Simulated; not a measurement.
# LuSb: structure and electronic properties, part 2 of 3

This session takes LuSb and sets out to relax cell and atoms and compute bands, density of states and charges.

DFT LDA, scalar-relativistic, plane waves, PAW. Earlier steps stand in the parts before.

## (3) The relaxation

input.yaml reads:

```yaml
crystal:
  lattice:
    - [0.0, 3.0393308489, 3.0393308489]
    - [3.0393308489, 0.0, 3.0393308489]
    - [3.0393308489, 3.0393308489, 0.0]
  atoms:
    - { symbol: Lu, position: [0.0, 0.0, 0.0] }
    - { symbol: Sb, position: [0.5, 0.5, 0.5] }
basis:
  ecutwfc: 420
kpoints:
  mp_grid: { grid: [12, 12, 12] }
hamiltonian:
  xc: lda
scf:
  occupations: { method: gaussian, width: 0.1 }
output:
  forces: true
  stress: true
  eigenvalues: true
  write_density: true
  write_potential: true
  elf: true
  volumetric_format: npy
relax:
  adjacent_minimum: "off"
  f_tol: 0.005
  max_steps: 80
  cell: { stress_tol: 0.05 }
```

The run is started by

```console
$ dft run input.yaml --threads 1 --pin off --max-ram 2560MiB --backend cpu --events-out ev --progress --plain --runs-dir out
```

The program printed:

```text
Warning: RAYON_NUM_THREADS=1 ignored (pool sized by the plan → 1); use --threads N
Engine: dft, x86_64-unknown-linux-gnu
Pseudopotentials: kind: paw
Pseudopotential: Lu, paw, valence charge 25, recommended cutoff 420 eV (normal), Lu.paw
Pseudopotential: Sb, paw, valence charge 15, recommended cutoff 420 eV (normal), Sb.paw
Functional definition: SPW92
  exchange = slater_x
  correlation = pw_c
Crystal: 2 atoms, lattice volume = 56.152 Å³
Basis set: ecut = 420 eV, 1067 PW (Γ)
Bands: 24, of which v1, the nominal top of the filled ones, is band 20 counted from 1 (19 counted from 0)
Symmetry: 48 space group operations
Space group: Fm-3m (ITA 225), of the structure as read, at distance tolerance 3.8e-5 Å
k-points: 72 of 1728
Non-local potential: Lu, projectors of the file, l = 0: 3, l = 1: 2, l = 2: 2, l = 3: 3
Non-local potential: Sb, projectors of the file, l = 0: 2, l = 1: 2, l = 2: 2, l = 3: 2
PAW form: soft (Blöchl's): semilocal exchange-correlation on the pseudo side does not see the compensation charge
PAW frozen core: Lu, regenerated for the run's functional, and the local potential with it (the file was generated under x = pbe(κ = 0.804, μ = 0.2195149727645171), c = pbe(β = 0.06672455060314922))
PAW frozen core: Sb, regenerated for the run's functional, and the local potential with it (the file was generated under x = pbe(κ = 0.804, μ = 0.2195149727645171), c = pbe(β = 0.06672455060314922))
PAW one-centre angular grid: Lu, 590 points (default); XC on 64 Gauss nodes
PAW one-centre angular grid: Sb, 590 points (default); XC on 64 Gauss nodes
Initial density: superposition of atomic densities (neutral atoms: chi_scale 0, normalization atom), corrected by the library's trained network
Initial wavefunctions: pseudopotential atomic-orbital guess
Functional: x = slater, c = lda
SCF iter   1: F=—  HF=-20830.859942 eV  |F-HF|=—  |Δ(HF+E_count)|=         —  Δρ=5.41e-3  dr2=6.47e-3  ethr=1.77e-3  ⟨swp⟩=5.2  Hψ=8185  notcnv=0
preconditioner: auto → none  [insulator: Δε(μ)=0.154 eV  Ē_g=17.256 eV  σ=0.100 eV  W_gap=0.63  n_scr=14 (ndim 8)  ℏωp=30.5 eV  f_vac=0.000  D(μ)=0.21/eV (n_scr^D=0)  ε∞_Penn≈4.1]
SCF iter   2: F=—  HF=-20830.856108 eV  |F-HF|=—  |Δ(HF+E_count)|=   3.83e-3  Δρ=2.51e-3  dr2=1.97e-3  ethr=1.62e-5  ⟨swp⟩=3.1  Hψ=4944  notcnv=0
SCF iter   3: F=—  HF=-20830.855149 eV  |F-HF|=—  |Δ(HF+E_count)|=   9.59e-4  Δρ=1.42e-3  dr2=5.52e-4  ethr=4.92e-6  ⟨swp⟩=2.8  Hψ=3469  notcnv=0
SCF iter   4: F=—  HF=-20830.854971 eV  |F-HF|=—  |Δ(HF+E_count)|=   1.78e-4  Δρ=6.89e-4  dr2=1.11e-4  ethr=1.38e-6  ⟨swp⟩=2.0  Hψ=2528  notcnv=0
SCF iter   5: F=—  HF=-20830.854942 eV  |F-HF|=—  |Δ(HF+E_count)|=   2.88e-5  Δρ=1.40e-4  dr2=3.57e-6  ethr=2.78e-7  ⟨swp⟩=2.1  Hψ=3133  notcnv=0
SCF iter   6: F=—  HF=-20830.854942 eV  |F-HF|=—  |Δ(HF+E_count)|=   4.53e-7  Δρ=3.21e-5  dr2=2.57e-7  ethr=8.93e-9  ⟨swp⟩=2.0  Hψ=3059  notcnv=0
SCF iter   7: F=-20830.854941 eV  HF=-20830.854941 eV  |F-HF|=1.15e-9  |Δ(HF+E_count)|=   1.54e-7  Δρ=3.06e-6  dr2=2.48e-9  ethr=2.50e-10  ⟨swp⟩=14.4  Hψ=20214  notcnv=0
SCF 1 converged in 7 iterations: F = -20830.854941 eV  dr2 = 2.48e-9
relax step   1: F+E_penalty+E_count = -20830.85494143 eV  Δ(F+E_penalty+E_count) = +0.000e0 eV  max|allowed force component| = 3.688e-29 eV/Å  Δτ_max = 0.0000 Å  P = -4.697 GPa  Ω = 56.152 Å³  (7 SCF iters, dr2 threshold 1.00e-7 eV, accepted)
Crystal: 2 atoms, lattice volume = 49.057 Å³
Basis set: ecut = 420 eV, 941 PW (Γ)
Initial density: handed on by an earlier stage of this run
Initial wavefunctions: those handed on with the density
iter 1 solved again at ethr=1.35e-4 eV; its pass at ethr=3.10e-3 eV (dr2=5.39e-2 eV) is discarded
SCF iter   1: F=—  HF=-20830.897336 eV  |F-HF|=—  |Δ(HF+E_count)|=         —  Δρ=7.45e-3  dr2=5.60e-2  ethr=1.35e-4  ⟨swp⟩=1.9  Hψ=13604  notcnv=0
preconditioner: auto → Kerker (q_TF=auto, 2.637 Å⁻¹)  [metal: Δε(μ)=0.064 eV  Ē_g=17.416 eV  σ=0.100 eV  W_gap=0.34  n_scr=14 (ndim 8)  ℏωp=32.7 eV  f_vac=0.000  D(μ)=0.44/eV (n_scr^D=0)]
SCF iter   2: F=—  HF=-20830.882682 eV  |F-HF|=—  |Δ(HF+E_count)|=   1.47e-2  Δρ=4.83e-3  dr2=2.43e-2  ethr=1.35e-4  ⟨swp⟩=2.0  Hψ=1851  notcnv=0
SCF iter   3: F=—  HF=-20830.875524 eV  |F-HF|=—  |Δ(HF+E_count)|=   7.16e-3  Δρ=1.41e-3  dr2=1.15e-3  ethr=6.07e-5  ⟨swp⟩=2.2  Hψ=3402  notcnv=0
SCF iter   4: F=—  HF=-20830.875867 eV  |F-HF|=—  |Δ(HF+E_count)|=   3.44e-4  Δρ=8.85e-4  dr2=4.00e-4  ethr=2.88e-6  ⟨swp⟩=3.2  Hψ=4577  notcnv=0
SCF iter   5: F=—  HF=-20830.875216 eV  |F-HF|=—  |Δ(HF+E_count)|=   6.52e-4  Δρ=6.04e-4  dr2=2.35e-4  ethr=1.00e-6  ⟨swp⟩=3.0  Hψ=4022  notcnv=0
SCF iter   6: F=—  HF=-20830.875115 eV  |F-HF|=—  |Δ(HF+E_count)|=   1.01e-4  Δρ=1.78e-4  dr2=2.09e-5  ethr=5.87e-7  ⟨swp⟩=2.0  Hψ=3119  notcnv=0
SCF iter   7: F=—  HF=-20830.875099 eV  |F-HF|=—  |Δ(HF+E_count)|=   1.59e-5  Δρ=6.30e-5  dr2=2.60e-6  ethr=5.21e-8  ⟨swp⟩=3.2  Hψ=4409  notcnv=0
SCF iter   8: F=-20830.875098 eV  HF=-20830.875098 eV  |F-HF|=7.14e-8  |Δ(HF+E_count)|=   9.62e-7  Δρ=1.43e-5  dr2=1.64e-7  ethr=5.00e-10  ⟨swp⟩=12.6  Hψ=19689  notcnv=0
SCF 2 converged in 8 iterations: F = -20830.875098 eV  dr2 = 1.64e-7
relax step   2: F+E_penalty+E_count = -20830.87509761 eV  Δ(F+E_penalty+E_count) = -2.016e-2 eV  max|allowed force component| = 1.410e-29 eV/Å  Δτ_max = 0.0000 Å  P = +4.958 GPa  Ω = 49.057 Å³  energy of the carried Pulay correction = +1.826e-3 eV  (8 SCF iters, dr2 threshold 2.00e-7 eV, accepted)
Crystal: 2 atoms, lattice volume = 52.461 Å³
Basis set: ecut = 420 eV, 965 PW (Γ)
iter 1 solved again at ethr=3.99e-5 eV; its pass at ethr=3.10e-3 eV (dr2=1.60e-2 eV) is discarded
SCF iter   1: F=—  HF=-20830.925146 eV  |F-HF|=—  |Δ(HF+E_count)|=         —  Δρ=3.92e-3  dr2=1.69e-2  ethr=3.99e-5  ⟨swp⟩=2.0  Hψ=12122  notcnv=0
preconditioner: auto → none  [insulator: Δε(μ)=0.130 eV  Ē_g=17.424 eV  σ=0.100 eV  W_gap=0.56  n_scr=14 (ndim 8)  ℏωp=31.6 eV  f_vac=0.000  D(μ)=0.26/eV (n_scr^D=0)  ε∞_Penn≈4.3]
SCF iter   2: F=—  HF=-20830.918854 eV  |F-HF|=—  |Δ(HF+E_count)|=   6.29e-3  Δρ=1.48e-3  dr2=1.09e-3  ethr=3.99e-5  ⟨swp⟩=2.2  Hψ=3205  notcnv=0
SCF iter   3: F=—  HF=-20830.918544 eV  |F-HF|=—  |Δ(HF+E_count)|=   3.10e-4  Δρ=4.93e-4  dr2=1.23e-4  ethr=2.73e-6  ⟨swp⟩=2.6  Hψ=4081  notcnv=0
SCF iter   4: F=—  HF=-20830.918492 eV  |F-HF|=—  |Δ(HF+E_count)|=   5.24e-5  Δρ=4.15e-4  dr2=4.84e-5  ethr=3.06e-7  ⟨swp⟩=3.1  Hψ=3940  notcnv=0
SCF iter   5: F=—  HF=-20830.918475 eV  |F-HF|=—  |Δ(HF+E_count)|=   1.65e-5  Δρ=1.94e-4  dr2=1.05e-5  ethr=1.21e-7  ⟨swp⟩=2.0  Hψ=2664  notcnv=0
SCF iter   6: F=—  HF=-20830.918471 eV  |F-HF|=—  |Δ(HF+E_count)|=   4.50e-6  Δρ=4.80e-5  dr2=6.05e-7  ethr=2.62e-8  ⟨swp⟩=2.0  Hψ=3097  notcnv=0
SCF iter   7: F=-20830.918470 eV  HF=-20830.918470 eV  |F-HF|=2.66e-8  |Δ(HF+E_count)|=   3.65e-7  Δρ=1.03e-5  dr2=3.43e-8  ethr=5.00e-10  ⟨swp⟩=14.6  Hψ=20897  notcnv=0
SCF 3 converged in 7 iterations: F = -20830.918470 eV  dr2 = 3.43e-8
relax step   3: F+E_penalty+E_count = -20830.91847032 eV  Δ(F+E_penalty+E_count) = -4.337e-2 eV  max|allowed force component| = 1.275e-29 eV/Å  Δτ_max = 0.0000 Å  P = -0.492 GPa  Ω = 52.461 Å³  energy of the carried Pulay correction = +9.202e-4 eV  (7 SCF iters, dr2 threshold 2.00e-7 eV, accepted)
[... 11 lines left out ...]
relax step   4: F+E_penalty+E_count = -20830.91910198 eV  Δ(F+E_penalty+E_count) = -6.317e-4 eV  max|allowed force component| = 6.442e-30 eV/Å  Δτ_max = 0.0000 Å  P = -0.044 GPa  Ω = 52.135 Å³  energy of the carried Pulay correction = +1.005e-3 eV  (6 SCF iters, dr2 threshold 2.00e-7 eV, accepted)
[... 11 lines left out ...]
relax step   5: F+E_penalty+E_count = -20830.91819583 eV  Δ(F+E_penalty+E_count) = +9.062e-4 eV  max|allowed force component| = 3.458e-29 eV/Å  Δτ_max = 0.0000 Å  P = -0.052 GPa  Ω = 52.135 Å³  stress off target by 5.20e-2 GPa  SCF on the basis re-selected at this cell (its energy is not comparable with the rows above)  (7 SCF iters)
[... 10 lines left out ...]
relax step   6: F+E_penalty+E_count = -20830.91821113 eV  Δ(F+E_penalty+E_count) = -1.530e-5 eV  max|allowed force component| = 8.415e-30 eV/Å  Δτ_max = 0.0000 Å  P = -0.002 GPa  Ω = 52.099 Å³  energy of the carried Pulay correction = +9.263e-6 eV  (5 SCF iters, dr2 threshold 6.76e-9 eV, accepted)
iter 1 solved again at ethr=4.62e-8 eV; its pass at ethr=3.10e-3 eV (dr2=1.85e-5 eV) is discarded
SCF iter   1: F=—  HF=-20830.918197 eV  |F-HF|=—  |Δ(HF+E_count)|=         —  Δρ=2.55e-6  dr2=1.76e-9  ethr=4.62e-8  ⟨swp⟩=5.9  Hψ=16616  notcnv=0
eigensolver tolerance schedule: the retry pair's looser diagonalisation over-reported the residual by 10491.22 of it (diagonalisation noise at 0.19 of the residual, at the tolerance the schedule requests for it); recorded, not acted on — ethr = c·dr2/N_el stays at c = 1.0e-1
SCF iter   2: F=—  HF=-20830.918196 eV  |F-HF|=—  |Δ(HF+E_count)|=   6.88e-7  Δρ=1.65e-6  dr2=9.46e-10  ethr=4.41e-12  ⟨swp⟩=4.4  Hψ=6105  notcnv=0
SCF iter   3: F=—  HF=-20830.918196 eV  |F-HF|=—  |Δ(HF+E_count)|=  2.47e-10  Δρ=7.29e-7  dr2=3.11e-10  ethr=2.36e-12  ⟨swp⟩=2.5  Hψ=3406  notcnv=0
SCF iter   4: F=—  HF=-20830.918196 eV  |F-HF|=—  |Δ(HF+E_count)|=  4.37e-11  Δρ=4.15e-7  dr2=9.26e-11  ethr=1.00e-12  ⟨swp⟩=2.0  Hψ=3103  notcnv=0
SCF iter   5: F=—  HF=-20830.918196 eV  |F-HF|=—  |Δ(HF+E_count)|=  5.82e-11  Δρ=2.64e-7  dr2=4.76e-11  ethr=1.00e-12  ⟨swp⟩=2.0  Hψ=2389  notcnv=0
SCF iter   6: F=-20830.918196 eV  HF=-20830.918196 eV  |F-HF|=3.64e-12  |Δ(HF+E_count)|=  1.09e-11  Δρ=1.24e-7  dr2=6.00e-12  ethr=1.00e-12  ⟨swp⟩=8.0  Hψ=13512  notcnv=0
SCF 7 converged in 6 iterations: F = -20830.918196 eV  dr2 = 6.00e-12
relax step   7: F+E_penalty+E_count = -20830.91819646 eV  Δ(F+E_penalty+E_count) = +1.467e-5 eV  max|allowed force component| = 2.932e-29 eV/Å  Δτ_max = 0.0000 Å  P = -0.002 GPa  Ω = 52.099 Å³  stress off target by 1.79e-3 GPa  SCF on the basis re-selected at this cell (its energy is not comparable with the rows above)  (6 SCF iters)
basis re-selected at this cell: Δ(F+E_penalty+E_count) = +1.467e-5 eV, ΔP = +0.000 GPa vs the last step (what re-selecting the basis moved, of the pressure what is left beyond the Pulay correction that the steps carried, after the strain that the cell walked since its last selection, with what the two solves' SCF thresholds leave and, on support functions, any second-order correction that the steps lacked; it is no measure of the basis error at this ecutwfc). This SCF's stress stands 1.79e-3 GPa from its target on what of the cell is left free (relax.cell.stress_tol is 5.00e-2 GPa) and its largest allowed force component is 2.93e-29 eV/Å (relax.f_tol is 5.00e-3 eV/Å): within both
SCF converged after 6 iterations
Free energy (F): -20830.918196 eV
Harris-Foulkes:  -20830.918196 eV  (|F-HF|=3.64e-12)
Internal energy: -20830.916736 eV  (E = F + TS)
E sigma→0 (E₀):  -20830.917466 eV
Entropy (-TS):   -0.001461 eV (-0.730 meV/atom)
Fermi energy:    13.139220 eV
--- Per-component energies (eV) ---
  E_band       = -132.454280
  E_kinetic    = 631.593808
  E_local      = -8341.409782  (includes V_loc(G=0)·N_el)
  E_nonlocal   = 955.441638
  E_hartree    = 3566.767709
  E_xc         = -356.159009
  E_vxc        = -357.758986  (∫ρ·V_xc dr)
  E_paw        = -11564.846381  (= ΣΔE_a)
  E_vpaw       = -153.856320  (= ΣTr[D̂ρ^β])
  E_aug_tail   = 0.000025  (compensation charges beyond the density's cutoff)
  E_ewald      = -5725.182201
  E_core_change = 2.877458  (= ΣΔE_core)
  E_smearing   = -0.001461  (= −TS)
  E_closure    = 0.000000  (closes the sum)
  Σ components = -20830.918196   (vs F -20830.918196, Δ=0.00e0)
--- Forces (eV/Å), atoms counted from 1 ---
  atom   1  Lu     0.00000000    -0.00000000    -0.00000000
  atom   2  Sb     0.00000000     0.00000000    -0.00000000
  max |Σ_I F_I| component: 6.34e-29 eV/Å
--- Stress (GPa, compression-positive) ---
       -0.001785      -0.000000      -0.000000
       -0.000000      -0.001785      -0.000000
       -0.000000      -0.000000      -0.001785
  P = ⅓ Tr σ = -0.0018 GPa (-0.018 kbar)
--- Band table (eV; the first three rows and the last of 72) ---
  k-point 0: bands = ["-43.1412", "-14.8646", "-14.8646", "-14.8207", "-14.8207", "-14.8207", "-13.8214", "-13.8214", "-13.8214", "2.4279", "7.9942", "7.9942", "7.9942", "8.0140", "8.0491", "8.0491", "8.0491", "14.2149", "14.2149", "14.2149", "14.3395", "14.3395", "14.3395", "15.1921"]
  k-point 1: bands = ["-43.1410", "-14.8701", "-14.8701", "-14.8212", "-14.8205", "-14.8205", "-13.8267", "-13.8155", "-13.8155", "2.5181", "7.9929", "7.9968", "7.9968", "8.0150", "8.0476", "8.0476", "8.0492", "13.1519", "13.5398", "13.5398", "14.5460", "14.5460", "14.8233", "15.8762"]
  k-point 2: bands = ["-43.1407", "-14.8848", "-14.8848", "-14.8225", "-14.8197", "-14.8197", "-13.8409", "-13.7995", "-13.7995", "2.7808", "7.9894", "8.0043", "8.0043", "8.0179", "8.0435", "8.0435", "8.0494", "11.8129", "12.7570", "12.7570", "14.8209", "14.8209", "14.9879", "17.0133"]
  k-point 71: bands = ["-43.1388", "-14.9151", "-14.8629", "-14.8199", "-14.8199", "-14.8108", "-13.8693", "-13.8693", "-13.7910", "4.3397", "8.0089", "8.0225", "8.0225", "8.0342", "8.0342", "8.0375", "8.0555", "10.3665", "10.3665", "10.4155", "15.7138", "15.8120", "15.8120", "17.3710"]
--- Relaxed structure (5 steps of the walk, 5 accepted, 2 SCFs on fresh bases) ---
  F+E_penalty+E_count = -20830.91819646 eV   max|allowed force component| = 2.932e-29 eV/Å   (the final SCF, on the basis selected at the relaxed cell)
  cell:  # Å, volume = 52.0986 Å³
    - [1.4482977996864129e-33, 2.9643665994580966, 2.9643665994580966]
    - [2.9643665994580966, 7.603250459962032e-34, 2.9643665994580966]
    - [2.9643665994580966, 2.9643665994580966, 1.8089546018523684e-33]
  atoms:
    - { symbol: Lu, position: [-9.241007232098221e-36, 7.920863341793695e-36, 7.920863341789793e-36] }
    - { symbol: Sb, position: [0.5, 0.5, 0.5] }
```

It took 92 s on 1 thread of Intel Xeon at 2.50GHz (Skylake/Cascade Lake), shared host; peak memory 0.43 GiB.

The steps of the relaxation:

```
step  energy from step 1 (eV/cell)  largest force component (eV/Å)  pressure (GPa)  volume (Å³)
   1                        0.0000                          0.0000           -4.70        56.15
   2                       -0.0202                          0.0000            4.96        49.06
   3                       -0.0635                          0.0000           -0.49        52.46
   4                       -0.0642                          0.0000           -0.04        52.13
   5                       -0.0633                          0.0000           -0.05        52.13
   6                       -0.0633                          0.0000            0.00        52.10
   7                       -0.0633                          0.0000            0.00        52.10
```

Step 1 is the start. Steps 5, 7 each repeat the geometry before them on a plane-wave basis chosen anew, so the energy can jump there without any move.

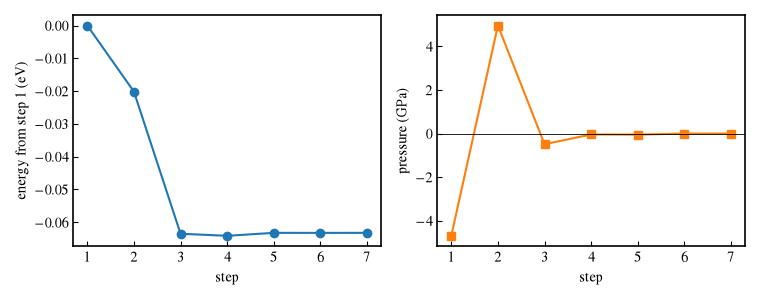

Energy and pressure along the relaxation.

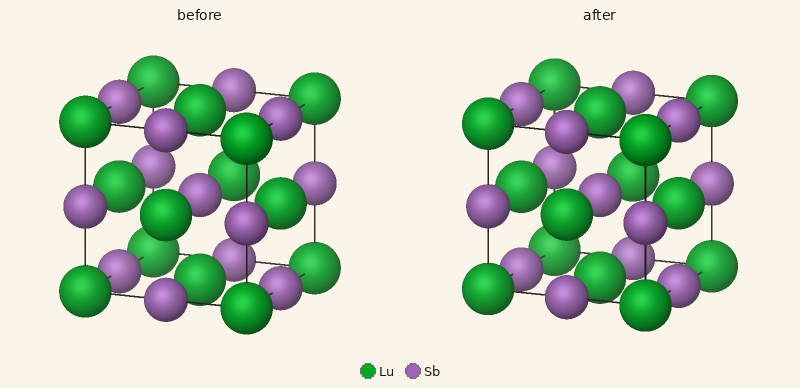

The structure before (left) and after (right) the relaxation, drawn at the same scale. The change is too small to see at this scale.

Lengths and angles in the start's conventional setting:

|  | before | after | change |
| --- | --- | --- | --- |
| a (Å) | 6.079 | 5.929 | -2.5 % |
| b (Å) | 6.079 | 5.929 | -2.5 % |
| c (Å) | 6.079 | 5.929 | -2.5 % |
| volume (Å³/atom) | 28.08 | 26.05 | -7.2 % |
| shortest distance (Å) | 3.039 | 2.964 | -2.5 % |
| space group (0.01 Å) | Fm-3m | Fm-3m | same |

The run keeps the 48 symmetry operations of the start, so it could not have lowered the symmetry.

The maps below are laid out on this run's own conventional cell (a, b, c = 5.929, 5.929, 5.929 Å).

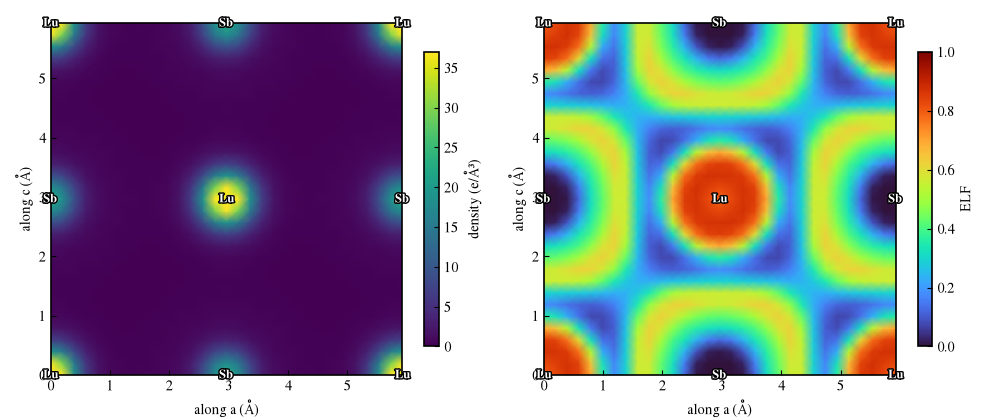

Density (left) and ELF (right) in a lattice plane of the grid's cell (edges 5.93 and 5.93 Å, at 0.000 of the third edge), which holds Lu and Sb. Only atoms in the plane are labelled; the density scale stops at 37.01 e/Å³. Both are smooth fields of the valence electrons: close to the nuclei they are not physical.

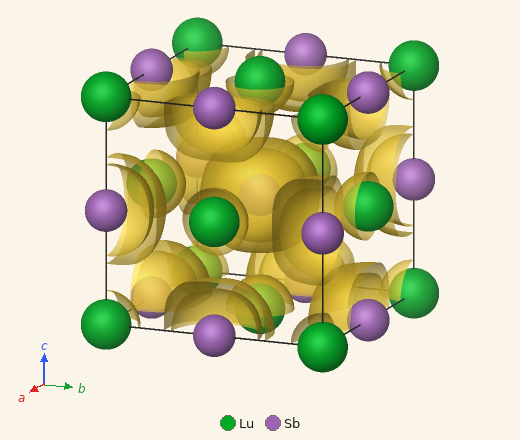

Surface of ELF = 0.56, drawn in one cell.

Outside the cores ELF peaks at 0.62 beside Sb, off the lines to its neighbours, 1.4 Å from Sb.

(Continued in part 3 of 3.)
